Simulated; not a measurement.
# Collinear magnetic orders of GdPd, part 2 of 2

A self-consistent run ends on one state, which hangs on the start. Several orders of GdPd are therefore started and their energies compared.

Plane-wave spin-polarised DFT; first run at PBE with U = 6 eV on Gd f; each input names its own settings.

So far. Step 2 (Order 1, typed as ferro ++): The run ends ferromagnetic, with moments up to 7.10 μB.

### Step 3. Order 2, typed as antiferro +− (continued)

Level of this step: PBE with U = 6 eV on Gd f; plane-wave spin-polarised DFT, collinear, default PAW files, self-consistent single point.

Site moment by atom:

```tsv
atom	site moment (μB)
Gd1	7.07
Gd2	-7.07
Pd3	0.01
Pd4	-0.01
```

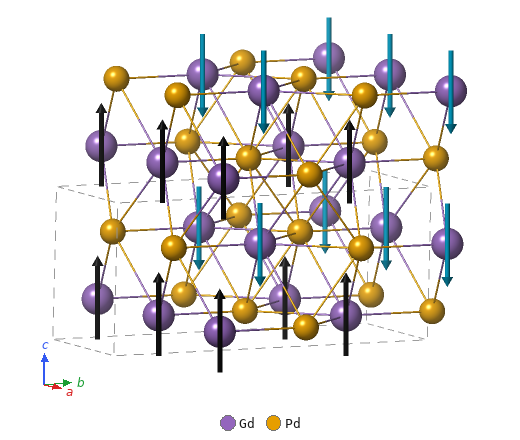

Site moment as arrows, the longest 7.07 μB. Up and down stand for the sign. Arrows give size and sign along the axis of quantisation, drawn up and down the page. The two directions have two colours. 2×1×2 conventional cells are drawn. Some periodic images of atoms are drawn too.

The run ends antiferromagnetic, with moments up to 7.07 μB, 3.33 meV an atom above the first run in free energy.

### Step 4. Start 3: antiferro q=(1/2,1/2,0) +−−+

Wavevectors q are in fractions of the reciprocal vectors of the first cell as typed.

The cell is doubled to 8 atoms to hold this order.

input.yaml

```yaml
crystal:
  lattice:
    - [3.736, -10.55, 0.0]
    - [3.736, 0.0, 0.0]
    - [0.0, 0.0, 4.548]
  atoms:
    - { symbol: Gd, position: [0.36, 0.14, 0.25], spin: 7.0 }
    - { symbol: Gd, position: [0.86, 0.14, 0.25], spin: -7.0 }
    - { symbol: Gd, position: [0.64, 0.86, 0.75], spin: -7.0 }
    - { symbol: Gd, position: [0.14, 0.86, 0.75], spin: 7.0 }
    - { symbol: Pd, position: [0.085, 0.415, 0.25] }
    - { symbol: Pd, position: [0.585, 0.415, 0.25] }
    - { symbol: Pd, position: [0.915, 0.585, 0.75] }
    - { symbol: Pd, position: [0.415, 0.585, 0.75] }
magnetization:
  spin_polarized: true
kpoints:
  mp_grid: { grid: [5, 10, 8] }
hamiltonian:
  xc: pbe
  hubbard: { sites: [{ species: Gd, l: f, u_eff: 6.0 }] }
scf:
  occupations: { method: fermi_dirac, width: 0.15 }
  lower_state_search: "off"
checkpoint:
  write: ground.run
  compress: false
  write_wavefunctions: false
  write_every: 100000
```

Launch:

```
> dft run input.yaml --threads 2 --pin off --max-ram 5120MiB --backend cpu --events-out ev --progress --plain --runs-dir out
```

Numbers of over 12 decimals in the logs are rounded to 6 here.

Log:

```text
Gd: projections on atomic orbitals take those of the free atom [Kr 4d10] 4f7 5s2 5p6 5d1 6s2, of charge +0.00 (hamiltonian.pseudopotentials.projection_atoms); the dataset's partial waves leave at most 2.5e-4 of an orbital's norm unspanned inside its sphere
[...]
k-point 1 ↑: bands = [... 68 lower, 13.6120, 14.3641, 16.2629, 16.6232, 16.7093, 17.0644, 17.2517, 17.3602, ... 30 higher]
  k-point 2 ↑: bands = [... 68 lower, 13.4501, 14.6760, 15.8164, 15.9056, 16.0731, 17.2525, 17.2546, 17.3910, ... 30 higher]
  k-point 89 ↓: bands = [... 68 lower, 13.7276, 13.7276, 15.7583, 15.7583, 15.9346, 15.9346, 17.3971, 17.3971, ... 30 higher]
Occupation matrices written to <dir>
[key lines of the parts left out:]
SCF converged after 16 iterations (14 of them on 104 bands)
Magnetization: 0.0000 μB (72.0000 up, 72.0000 down)
Free energy (F): -65226.691074 eV
Fermi energy:    16.006658 eV
```

The job ended after 4.6 min (2 threads of Arm Neoverse V2, shared host; peak memory 2.7 GiB).

The run was cut off at the time limit after its SCF loop had closed; no result of it is taken.

### Step 5. Start 4: antiferro q=(1/2,1/2,1/2) +−+−

This order needs a doubled cell of 8 atoms.

input.yaml, the sections that differ from step 4:

```yaml
crystal:
  lattice:
    - [3.736, -10.55, 0.0]
    - [3.736, 0.0, 0.0]
    - [1.868, -5.275, 4.548]
  atoms:
    - { symbol: Gd, position: [0.235, 0.14, 0.25], spin: 7.0 }
    - { symbol: Gd, position: [0.735, 0.14, 0.25], spin: -7.0 }
    - { symbol: Gd, position: [0.265, 0.86, 0.75], spin: 7.0 }
    - { symbol: Gd, position: [0.765, 0.86, 0.75], spin: -7.0 }
    - { symbol: Pd, position: [0.96, 0.415, 0.25] }
    - { symbol: Pd, position: [0.46, 0.415, 0.25] }
    - { symbol: Pd, position: [0.54, 0.585, 0.75] }
    - { symbol: Pd, position: [0.04, 0.585, 0.75] }
kpoints:
  mp_grid: { grid: [6, 12, 12] }
# magnetization, hamiltonian, scf, checkpoint: as in step 4
```

Log:

```text
Gd: projections on atomic orbitals take those of the free atom [Kr 4d10] 4f7 5s2 5p6 5d1 6s2, of charge +0.00 (hamiltonian.pseudopotentials.projection_atoms); the dataset's partial waves leave at most 2.5e-4 of an orbital's norm unspanned inside its sphere
Pd: projections on atomic orbitals take those of the free atom [Ar 3d10] 4s2 4p6 4d10, of charge +0.00 (hamiltonian.pseudopotentials.projection_atoms); the dataset's partial waves leave at most 1.0e-5 of an orbital's norm unspanned inside its sphere
[...]
spin=Collinear: Kerker preconditioning applied to the charge; magnetization (m = ρ↑ − ρ↓) channel mixes plain (no charge-response kernel on spin).
SCF iter   2: F=—  HF=-65376.738387 eV  |F-HF|=—  |Δ(HF+E_count)|=    7.70e1  Δρ=5.14e-1 (↑5.14e-1 ↓5.14e-1)  dr2=1.61e3  dr2_m=3.73e1  M=-0.000 μB ∫|m|=8.442 μB  β_m=0.30  ethr=3.10e-3  ⟨swp⟩=14.4  Hψ=331210  notcnv=0  defer=2329
SCF iter   3: F=—  HF=-65206.132800 eV  |F-HF|=—  |Δ(HF+E_count)|=    1.71e2  Δρ=2.98e-1 (↑2.98e-1 ↓2.98e-1)  dr2=1.09e1  dr2_m=1.43e2  M=-0.000 μB ∫|m|=29.376 μB  β_m=1.00  ethr=3.10e-3  ⟨swp⟩=15.3  Hψ=429560  notcnv=3  defer=2184
```

Run time: 4.7 min. Hardware: 2 threads; peak memory 4.9 GiB.

The run was cut off at its time limit.

### Step 6. The states side by side

Lowest of the starts tried; no proof of the ground state. Ranking, by row:

```tsv
typed order	final state	order kept	energy over the lowest (meV an atom)	energy (meV a magnetic atom)	largest moment (μB)	net moment (μB a cell)	atoms
ferro ++	ferromagnetic	yes	0	0	7.098	14.64	4
antiferro +-	antiferromagnetic	yes	3.33	6.661	7.073	0	4
```

### Step 7. Results

| Item | Value |
| --- | --- |
| lowest state found | ferromagnetic (typed ferro ++) |
| largest site moment in that state | 7.10 μB |
| net moment a cell in that state | 14.6 μB |
| next state | antiferromagnetic, 6.66 meV a magnetic atom higher |

What this shows: Of the runs that finished, the ferromagnetic state from the start «ferro ++» lies lowest, with moments up to 7.10 μB, 6.7 meV a magnetic atom below the next, an antiferromagnetic state. The moments on Gd change by no more than 1 % between the orders, so they keep their size. Not in the ranking, since the run did not finish: «antiferro q=(1/2,1/2,0) +−−+» and «antiferro q=(1/2,1/2,1/2) +−+−».

Caveats: Only free energies at a smearing of 0.15 eV are compared; with states at the Fermi level the differences shift at zero width. Only 2 distinct collinear end states were compared; further patterns, canted and longer-period orders are not in the ranking. The cell is a database entry; whether it is the phase that this substance takes at low temperature was not checked, so the results belong to this structure alone. The program's own search for lower states was off in the run that this rests on. The 4f shell is half filled, so it carries no orbital moment to first order.

[Logs and program files are shortened in this print: banners, set-up blocks, solver, clock and traceback lines can be left out without a mark of their own.]

[Logs are printed without paths, hosts, clocks, repeated set-up lines and the standing remarks that a program may print on its own settings, such as how far it seeks lower states.]

[Hosts, paths, dates, database ids (printed as entryN), source tags and the programs' standing remarks are cut or masked in the printed files.]

[Where a cell is said to come from a database of computed structures, the database is the Materials Project.]
